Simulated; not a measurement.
# Be vacancy in Be₃N₂: how the atoms around it move

A Be vacancy in Be₃N₂, a crystal with space group P6₃/mmc: neutral, in a supercell of 119 atoms whose total spin moment was set to 2 μB. The atoms were relaxed with PBEsol.

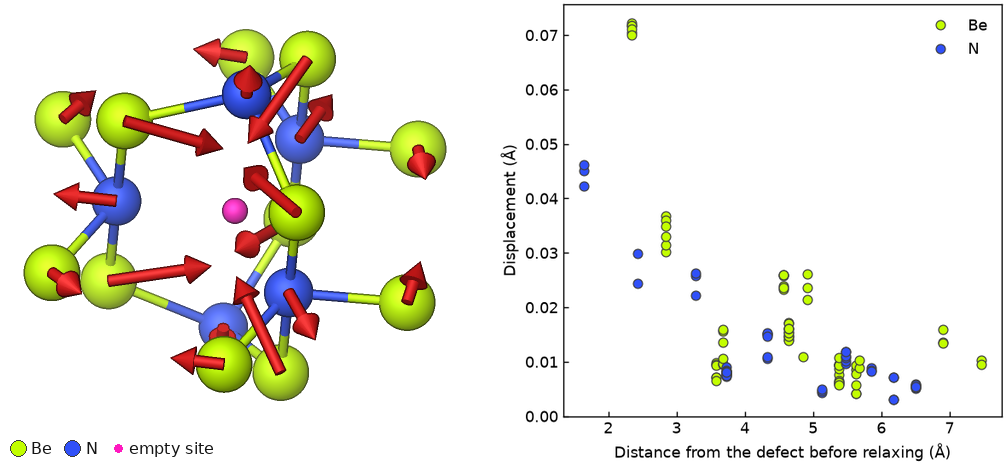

Left: the surroundings of the defect before relaxing, with arrows 21 times as long as the displacements. Right: how far each atom moves.

The nearest neighbours of the empty site are three N. Their distance from it grows from 1.64 to 1.68 Å on average. The largest displacement is 0.07 Å; beyond 4.9 Å, half the shortest distance between a defect and its periodic image, no atom moves by more than 0.03 Å.

The run (relaxation of atoms, PBEsol, spin-polarised, Be71N48, 119 atoms, k-mesh 1×1×1, cutoff 420 eV) took 2.4 min on 4 threads of Arm Neoverse V1, shared host.
